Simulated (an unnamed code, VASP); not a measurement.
**BiClO: VASP beside the unnamed code**

Wanted: the spread between two codes on one cell, functional and k mesh. The structure shown is the end of the unnamed-code relaxation below.

Calculated with the unnamed code; plane waves, with VASP 6.6.1 beside it; single point at PBEsol.

## 1. The starting structure

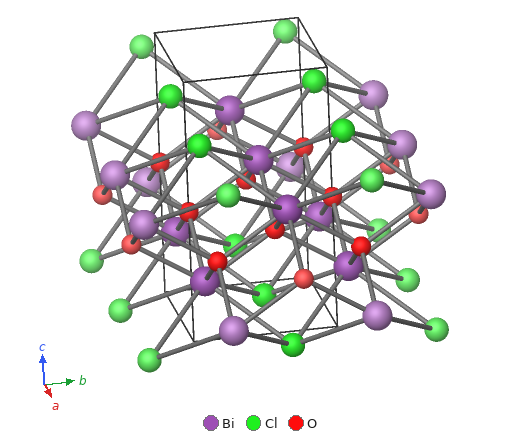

The cell as given, slightly off an axis (bismuth purple, chlorine green, oxygen red). 2×1×1 cells are drawn. Some periodic images of atoms are drawn too.

## 2. The unnamed code: relaxation, PBEsol

The unnamed code runs on its default PAW (the set named soft_2) files.

This run makes the geometry at which the two programs are then compared.

File input.yaml:

```yaml
crystal:
  lattice:
    - [3.88551, 0.0, 0.0]
    - [0.0, 3.88551, 0.0]
    - [0.0, 0.0, 7.3489]
  atoms:
    - { symbol: Bi, position: [0.0, 0.5, 0.67096] }
    - { symbol: Bi, position: [0.5, 0.0, 0.32904] }
    - { symbol: Cl, position: [0.5, 0.0, 0.8528] }
    - { symbol: Cl, position: [0.0, 0.5, 0.1472] }
    - { symbol: O, position: [0.5, 0.5, 0.5] }
    - { symbol: O, position: [0.0, 0.0, 0.5] }
kpoints:
  mp_grid: { grid: [5, 5, 3] }
scf:
  occupations: { method: fixed }
hamiltonian:
  xc: pbesol
relax:
  f_tol: 0.01
  max_steps: 90
output:
  forces: true
  write_density: true
  write_potential: true
  elf: true
  volumetric_format: npy
```

Started as:

```console
$ dft run input.yaml --threads 4 --pin off --max-ram 8192MiB --backend cpu --events-out ev --progress --plain --runs-dir out
```

Numbers of over 12 decimals in the logs are rounded to 6 here.

What it wrote:

```text
Engine: dft, x86_64-unknown-linux-gnu
Pseudopotentials: kind: paw
Pseudopotential: Bi, paw, valence charge 15, recommended cutoff 420 eV (normal), Bi.paw
Pseudopotential: Cl, paw, valence charge 7, recommended cutoff 420 eV (normal), Cl.paw
Pseudopotential: O, paw, valence charge 6, recommended cutoff 420 eV (normal), O.paw
Functional definition: PBEsol
  exchange = pbesol_x
  correlation = pbesol_c
Crystal: 6 atoms, lattice volume = 110.948 Å³
Basis set: ecut = 420 eV, 2177 PW (Γ), exchange–correlation on 54×54×100 points (8 copies of the dense FFT grid, shifted against one another)
Bands: 34, of which v1, the nominal top of the filled ones, is band 28 counted from 1 (27 counted from 0)
Symmetry: 16 space group operations
Space group: P4/nmm (ITA 129), of the structure as read, at distance tolerance 4.8e-5 Å
k-points: 12 of 75
Non-local potential: Bi, projectors of the file, l = 0: 2, l = 1: 2, l = 2: 2, l = 3: 2
Non-local potential: Cl, projectors of the file, l = 0: 2, l = 1: 2, l = 2: 2
Non-local potential: O, projectors of the file, l = 0: 2, l = 1: 2, l = 2: 1
PAW form: soft (Blöchl's): semilocal exchange-correlation on the pseudo side does not see the compensation charge
PAW frozen core: Bi, regenerated for the run's functional, and the local potential with it (the file was generated under x = pbe(κ = 0.804, μ = 0.219515), c = pbe(β = 0.066725))
PAW frozen core: Cl, regenerated for the run's functional, and the local potential with it (the file was generated under x = pbe(κ = 0.804, μ = 0.219515), c = pbe(β = 0.066725))
PAW frozen core: O, regenerated for the run's functional, and the local potential with it (the file was generated under x = pbe(κ = 0.804, μ = 0.219515), c = pbe(β = 0.066725))
PAW one-centre angular grid: Bi, 590 points (default); XC on 64 Gauss nodes
PAW one-centre angular grid: Cl, 110 points (default); XC on 64 Gauss nodes
PAW one-centre angular grid: O, 110 points (default); XC on 64 Gauss nodes
Initial density: superposition of atomic densities (neutral atoms: chi_scale 0, normalization atom), corrected by the library's trained network
Initial wavefunctions: pseudopotential atomic-orbital guess
Functional: x = pbesol(κ = 0.804, μ = 0.123457), c = pbesol(β = 0.046)
SCF iter   1: F=—  HF=-27730.075416 eV  |F-HF|=—  |Δ(HF+E_count)|=         —  Δρ=1.13e-2  dr2=1.37e-1  ethr=1.77e-3  ⟨swp⟩=5.0  Hψ=1536  notcnv=0  defer=45
preconditioner: auto → Resta (q_TF=auto, 2.434 Å⁻¹)  ε∞=3.5  [insulator: Δε(μ)=2.528 eV  Ē_g=16.627 eV  n_scr=28 (ndim 8)  ℏωp=26.4 eV  f_vac=0.006  ε∞_Penn≈3.5]
SCF iter   2: F=—  HF=-27730.045779 eV  |F-HF|=—  |Δ(HF+E_count)|=   2.96e-2  Δρ=4.54e-3  dr2=2.84e-2  ethr=2.45e-4  ⟨swp⟩=2.1  Hψ=742  notcnv=0  defer=47
SCF iter   3: F=—  HF=-27730.041108 eV  |F-HF|=—  |Δ(HF+E_count)|=   4.67e-3  Δρ=1.45e-3  dr2=2.27e-3  ethr=5.08e-5  ⟨swp⟩=2.0  Hψ=576  notcnv=0  defer=48
SCF iter   4: F=—  HF=-27730.040901 eV  |F-HF|=—  |Δ(HF+E_count)|=   2.07e-4  Δρ=5.63e-4  dr2=2.95e-4  ethr=4.06e-6  ⟨swp⟩=2.0  Hψ=544  notcnv=0  defer=48
SCF iter   5: F=—  HF=-27730.040958 eV  |F-HF|=—  |Δ(HF+E_count)|=   5.64e-5  Δρ=9.74e-5  dr2=1.03e-5  ethr=5.28e-7  ⟨swp⟩=2.8  Hψ=617  notcnv=0  defer=48
SCF iter   6: F=-27730.040963 eV  HF=-27730.040963 eV  |F-HF|=3.98e-7  |Δ(HF+E_count)|=   5.20e-6  Δρ=2.06e-5  dr2=4.32e-7  ethr=4.46e-9  ⟨swp⟩=10.0  Hψ=3678  notcnv=0
SCF 1 converged in 6 iterations: F = -27730.040963 eV  dr2 = 4.32e-7
  greatest PAW one-centre occupation: 0.991 electrons in one spin orbital (limit 2), on the Bi atom at site 1 (counted from 0), in its partial waves of l = 2
relax step   1: F+E_penalty+E_count = -27730.04096322 eV  Δ(F+E_penalty+E_count) = +0.000e0 eV  max|allowed force component| = 9.838e-2 eV/Å  Δτ_max = 0.0000 Å  (6 SCF iters, dr2 threshold 2.50e-6 eV, accepted)
[...]
relax step   2: F+E_penalty+E_count = -27730.04139765 eV  Δ(F+E_penalty+E_count) = -4.344e-4 eV  max|allowed force component| = 1.357e-1 eV/Å  Δτ_max = 0.0242 Å  (5 SCF iters, dr2 threshold 6.05e-7 eV, accepted)
[...]
relax step   3: F+E_penalty+E_count = -27730.04257083 eV  Δ(F+E_penalty+E_count) = -1.173e-3 eV  max|allowed force component| = 7.615e-3 eV/Å  Δτ_max = 0.0084 Å  (5 SCF iters, dr2 threshold 1.15e-6 eV, accepted)
[...]
relax step   4: F+E_penalty+E_count = -27730.04257084 eV  Δ(F+E_penalty+E_count) = -1.216e-8 eV  max|allowed force component| = 7.690e-3 eV/Å  Δτ_max = 0.0000 Å  (2 SCF iters, accepted)
NSCF: frozen V_eff on 12 k-points
the band table was solved once a step of the walk had ended and its energy, with any forces and stress, was formed, with the checks that follow a solve (1930 applications of the Hamiltonian). They found nothing against the state; the energy, forces and stress were not computed again (output.eigenvalues in the input reference)
SCF converged after 2 iterations
Free energy (F): -27730.042571 eV
Harris-Foulkes:  -27730.042571 eV  (|F-HF|=1.50e-8)
Internal energy: -27730.042571 eV  (E = F + TS)
E sigma→0 (E₀):  -27730.042571 eV
Fermi energy:    7.807697 eV
--- Per-component energies (eV) ---
  E_band       = -200.661076
  E_kinetic    = 1273.203633
  E_local      = -4732.556467  (includes V_loc(G=0)·N_el)
  E_nonlocal   = 1287.463420
  E_hartree    = 1666.496649
  E_xc         = -660.468288
  E_vxc        = -720.597734  (∫ρ·V_xc dr)
  E_paw        = -22606.819383  (= ΣΔE_a)
  E_vpaw       = -641.173981  (= ΣTr[D̂ρ^β])
  E_aug_tail   = 0.004211  (compensation charges beyond the density's cutoff)
  E_ewald      = -3957.773290
  E_core_change = 0.406944  (= ΣΔE_core)
  E_smearing   = -0.000000  (= −TS)
  E_closure    = -0.000000  (closes the sum)
  Σ components = -27730.042571   (vs F -27730.042571, Δ=0.00e0)
--- Forces (eV/Å), atoms counted from 1 ---
  atom   1  Bi     0.00000000     0.00000000    -0.00768951
  atom   2  Bi     0.00000000     0.00000000     0.00768951
  atom   3  Cl     0.00000000     0.00000000    -0.00335379
  atom   4  Cl     0.00000000     0.00000000     0.00335379
  atom   5  O      0.00000000     0.00000000    -0.00000000
  atom   6  O      0.00000000     0.00000000     0.00000000
  max |Σ_I F_I| component: 2.86e-17 eV/Å
--- Band table (eV; the first three rows and the last of 12) ---
  k-point 0: bands = [... 24 lower, 6.7150, 6.7150, 6.8370, 7.0118, 10.8551, 11.5442, 13.1294, 13.1294, ... 2 higher]
  k-point 1: bands = [... 24 lower, 6.9093, 6.9093, 7.2212, 7.3646, 10.4531, 10.9572, 13.1398, 13.1398, ... 2 higher]
  k-point 2: bands = [... 24 lower, 6.6842, 7.2182, 7.3231, 7.3254, 11.8082, 12.1647, 12.6347, 12.8895, ... 2 higher]
  k-point 11: bands = [... 24 lower, 6.7281, 6.9015, 6.9913, 7.1272, 11.7460, 12.4648, 13.5062, 13.9297, ... 2 higher]
--- Relaxed structure (4 steps of the walk, 4 accepted, 0 SCFs on fresh bases) ---
  F+E_penalty+E_count = -27730.04257084 eV   max|allowed force component| = 7.690e-3 eV/Å
  atoms:
    - { symbol: Bi, position: [0, 0.5, 0.671455] }
    - { symbol: Bi, position: [0.5, 0, 0.328545] }
    - { symbol: Cl, position: [0.5, 0, 0.850657] }
    - { symbol: Cl, position: [0, 0.5, 0.149343] }
    - { symbol: O, position: [0.5, 0.5, 0.500000] }
    - { symbol: O, position: [0, 0, 0.500000] }
```

Wall time 2.9 s (4 threads of Intel Xeon Platinum 8259CL at 2.50GHz (Skylake/Cascade Lake), shared host); peak memory 0.47 GiB.

## 3. VASP: single point, PBEsol

The same cell, functional and mesh now go to VASP, with its own data sets and cutoff.

Lines of VASP's logs that name or quote its potential files are left out.

File INCAR:

```
SYSTEM = BiClO
PREC = Accurate
ENCUT = 520
EDIFF = 1E-06
NELM = 100
ISMEAR = 0
SIGMA = 0.01
LREAL = .FALSE.
ALGO = Normal
GGA = PS
NBANDS = 34
LORBIT = 11
LWAVE = .FALSE.
LCHARG = .FALSE.
KPAR = 2
ISIF = 2
```

File POSCAR:

```
BiClO
1.0
    3.8855100000      0.0000000000      0.0000000000
    0.0000000000      3.8855100000      0.0000000000
    0.0000000000      0.0000000000      7.3489000000
Bi Cl O
2 2 2
Direct
    0.0000000000      0.5000000000      0.6714546671
    0.5000000000      0.0000000000      0.3285453329
    0.5000000000      0.0000000000      0.8506568552
    0.0000000000      0.5000000000      0.1493431448
    0.5000000000      0.5000000000      0.5000000000
    0.0000000000      0.0000000000      0.5000000000
```

File KPOINTS:

```
Automatic mesh
0
Gamma
5 5 3
0 0 0
```

Potentials, in the order of the species: Bi_d, Cl and O (PBE family, release 64).

Started as:

```console
$ mpirun -np 2 vasp_std
```

What it wrote:

```text
[banner, memory and clock lines left out]
running    2 mpi-ranks, on    1 nodes
 distrk:  each k-point on    1 cores,    2 groups
 distr:  one band on    1 cores,    1 groups

 POSCAR found type information on POSCAR BiClO
 POSCAR found :  3 types and       6 ions
|                                                                             |
|               ----> ADVICE to this user running VASP <----                  |
|                                                                             |
|     You enforced a specific xc type in the INCAR file but a different       |
|     [... a line on the potential file left out ...]
|     I HOPE YOU KNOW WHAT YOU ARE DOING!                                     |
|                                                                             |

 LDA part: xc-table for (Slater+PW92), standard interpolation
 POSCAR, INCAR and KPOINTS ok, starting setup
 FFT: planning ... GRIDC
 FFT: planning ... GRID_SOFT
 FFT: planning ... GRID
 WAVECAR not read
 entering main loop
       N       E                     dE             d eps       ncg     rms          rms(c)
DAV:   1     0.674625111249E+03    0.67463E+03   -0.28403E+04   816   0.188E+03
DAV:   2     0.658075214898E+02   -0.60882E+03   -0.59159E+03   866   0.510E+02
DAV:   3    -0.298861023126E+02   -0.95694E+02   -0.92932E+02   998   0.204E+02
DAV:   4    -0.346399280611E+02   -0.47538E+01   -0.47080E+01   920   0.477E+01
DAV:   5    -0.348238350700E+02   -0.18391E+00   -0.18376E+00  1082   0.986E+00    0.118E+01
DAV:   6    -0.309948187300E+02    0.38290E+01   -0.15311E+01  1240   0.430E+01    0.527E+00
DAV:   7    -0.308947229187E+02    0.10010E+00   -0.30372E+00   884   0.983E+00    0.314E+00
DAV:   8    -0.308822719906E+02    0.12451E-01   -0.62574E-01   942   0.442E+00    0.131E+00
DAV:   9    -0.308666365422E+02    0.15635E-01   -0.71867E-02  1140   0.215E+00    0.466E-01
DAV:  10    -0.308672756230E+02   -0.63908E-03   -0.16715E-02   974   0.988E-01    0.105E-01
DAV:  11    -0.308673042114E+02   -0.28588E-04   -0.96907E-04  1138   0.221E-01    0.443E-02
DAV:  12    -0.308673343141E+02   -0.30103E-04   -0.15502E-04   956   0.812E-02    0.183E-02
DAV:  13    -0.308673315161E+02    0.27980E-05   -0.29033E-05  1004   0.358E-02    0.473E-03
DAV:  14    -0.308673315301E+02   -0.14009E-07   -0.24945E-06   730   0.108E-02
   1 F= -.30867332E+02 E0= -.30867332E+02  d E =-.554501E-34
```

Parts of OUTCAR (step 3):

```text
ion  position               nearest neighbor table
   1  0.000  0.500  0.671-   5 2.32   6 2.32   6 2.32   5 2.32   3 3.05   3 3.05   3 3.05   3 3.05
                             2 3.73   2 3.73   2 3.73   2 3.73
   2  0.500  0.000  0.329-   5 2.32   6 2.32   5 2.32   6 2.32   4 3.05   4 3.05   4 3.05   4 3.05
                             1 3.73   1 3.73   1 3.73   1 3.73
   3  0.500  0.000  0.851-   1 3.05   1 3.05   1 3.05   1 3.05
   4  0.000  0.500  0.149-   2 3.05   2 3.05   2 3.05   2 3.05
   5  0.500  0.500  0.500-   1 2.32   2 2.32   2 2.32   1 2.32
   6  0.000  0.000  0.500-   1 2.32   2 2.32   1 2.32   2 2.32

  LATTYP: Found a simple tetragonal cell.
 ALAT       =     3.8855100000
 C/A-ratio  =     1.8913604649

 Subroutine GETGRP returns: Found 16 space group operations
 (whereof  8 operations were pure point group operations)

The static configuration has the point symmetry D_2d.
 The point group associated with its full space group is D_4h.

 Found     12 irreducible k-points:

   k-points           NKPTS =     12   k-points in BZ     NKDIM =     12   number of bands    NBANDS=     34

   dimension x,y,z NGX =    30 NGY =   30 NGZ =   56
   dimension x,y,z NGXF=    60 NGYF=   60 NGZF=  112

   ENCUT  =  520.0 eV  38.22 Ry    6.18 a.u.   7.22  7.22 13.66*2*pi/ulx,y,z

   NELECT =      56.0000    total number of electrons

 k-points in reciprocal lattice and weights: Automatic mesh
   0.00000000  0.00000000  0.00000000       0.013
   0.20000000  0.00000000  0.00000000       0.053
   0.40000000  0.00000000  0.00000000       0.053
   0.20000000  0.20000000  0.00000000       0.053
   0.40000000  0.20000000  0.00000000       0.107
   0.40000000  0.40000000  0.00000000       0.053
   0.00000000  0.00000000  0.33333333       0.027
   0.20000000  0.00000000  0.33333333       0.107
   0.40000000  0.00000000  0.33333333       0.107
   0.20000000  0.20000000  0.33333333       0.107
   0.40000000  0.20000000  0.33333333       0.213
   0.40000000  0.40000000  0.33333333       0.107

 average (electrostatic) potential at core
       1-104.8247       2-104.8247       3 -89.1670       4 -89.1670       5 -69.1937
       6 -69.1937

 E-fermi :   4.7712

 k-point     1 :       0.0000    0.0000    0.0000
  band No.  band energies     occupation
    ...
     24       3.2138      2.00000
     25       3.5975      2.00000
     26       3.5975      2.00000
     27       3.7151      2.00000
     28       3.8918      2.00000
     29       7.7264      0.00000
     30       8.4142      0.00000
     31      10.0104      0.00000
     32      10.0104      0.00000
     33      11.8325      0.00000
    ...

 k-point     2 :       0.2000    0.0000    0.0000
  band No.  band energies     occupation
    ...
     24       3.3137      2.00000
     25       3.5651      2.00000
     26       4.0961      2.00000
     27       4.2053      2.00000
     28       4.2059      2.00000
     29       8.6819      0.00000
     30       9.0350      0.00000
     31       9.5162      0.00000
     32       9.7737      0.00000
     33      10.6625      0.00000
    ...

 k-point     3 :       0.4000    0.0000    0.0000
  band No.  band energies     occupation
    ...
     24       3.5310      2.00000
     25       3.6385      2.00000
     26       3.9899      2.00000
     27       4.5559      2.00000
     28       4.5970      2.00000
     29       9.0751      0.00000
     30       9.5189      0.00000
     31       9.6362      0.00000
     32      10.2726      0.00000
     33      10.2970      0.00000
    ...

  Total       -0.1314566     -0.1314566      0.0170643      0.0000000      0.0000000      0.0000000
  in kB       -1.8983422     -1.8983422      0.2464220      0.0000000      0.0000000      0.0000000
  external PRESSURE =      -1.1834208 kB  Pullay stress =       0.0000000 kB

  energy-cutoff  :      520.00
  volume of cell :      110.95
      direct lattice vectors                 reciprocal lattice vectors
     3.885510000  0.000000000  0.000000000     0.257366472  0.000000000  0.000000000
     0.000000000  3.885510000  0.000000000     0.000000000  0.257366472  0.000000000
     0.000000000  0.000000000  7.348900000     0.000000000  0.000000000  0.136074787

 POSITION                                       TOTAL-FORCE (eV/Angst)
 -----------------------------------------------------------------------------------
      0.00000      1.94276      4.93445         0.000000     -0.000000      0.043816
      1.94276      0.00000      2.41445         0.000000      0.000000     -0.043816
      1.94276      0.00000      6.25139         0.000000     -0.000000     -0.000219
      0.00000      1.94276      1.09751         0.000000     -0.000000      0.000219
      1.94276      1.94276      3.67445         0.000000     -0.000000      0.000000
      0.00000      0.00000      3.67445        -0.000000      0.000000      0.000000
 -----------------------------------------------------------------------------------
    total drift:                                0.000000      0.000000      0.000000

  FREE ENERGIE OF THE ION-ELECTRON SYSTEM (eV)
  ---------------------------------------------------
  free  energy   TOTEN  =       -30.8673315301 eV

  energy  without entropy=      -30.8673315301  energy(sigma->0) =      -30.86733153

 total charge
# of ion       s       p       d       tot
------------------------------------------
    1        1.641   0.844  10.016  12.502
    2        1.641   0.844  10.016  12.502
    3        1.593   3.489   0.000   5.083
    4        1.593   3.489   0.000   5.083
    5        1.572   3.400   0.000   4.972
    6        1.572   3.400   0.000   4.972
--------------------------------------------------
tot          9.613  15.466  20.033  45.112

[... 3 further parts left out ...]
```

The run ends at a pressure of -0.12 GPa, with forces up to 0.044 eV/Å.

## 4. Side by side

Known differences besides the PAW data sets themselves: fixed occupations in the unnamed code, narrow Gaussian smearing in VASP; the cutoff is 420 eV in the unnamed code and 520 eV in VASP; the unnamed code makes its cores anew for this functional, VASP keeps those of its PBE data sets; VASP leaves aspherical gradient terms in its spheres out (LASPH is not set), the unnamed code keeps them. Total energies have different zeros and are not compared.

Compared:

| quantity | unnamed code | VASP | difference |
| --- | --- | --- | --- |
| gap on the k mesh (eV) | 2.645 | 2.642 | +0.004 |

At this near-relaxed geometry the largest component of a force difference is 52 meV/Å.

## 5. What moves the difference

The difference is large enough to ask for its cause, so further runs change the set-up of one program at a time, as the table lists.

| run | r.m.s. force difference (meV/Å) |
| --- | --- |
| as above | 17 |
| VASP with the data sets Bi_d_GW, Cl_GW and O_GW and a cutoff of 670 eV | 5.6 |
| VASP with the data sets Bi_d, Cl_h and O_h and a cutoff of 1230 eV | 14 |

## 6. Summary of results

```json
{
  "r.m.s. force difference (single point, PBEsol)": "17 meV/Å"
}
```

What this shows: The r.m.s. force difference is 17 meV/Å (single point, PBEsol), beyond the 12 meV/Å picked in this series as the mark of a large difference. For single point, PBEsol: with VASP with the data sets Bi_d_GW, Cl_GW and O_GW and a cutoff of 670 eV the r.m.s. force difference shrinks in size, from 17 to 5.6 meV/Å. Differences of this kind measure data sets and numerical settings, not the functional's error against experiment.

[Lines on the potential files, build, host, timing and source positions are cut from VASP's logs without a mark.]

[Logs are printed without paths, hosts, clocks, repeated set-up lines and the standing remarks that a program may print on its own settings, such as how far it seeks lower states.]

[Hosts, paths, dates, database ids (printed as entryN), source tags and the programs' standing remarks are cut or masked in the printed files.]
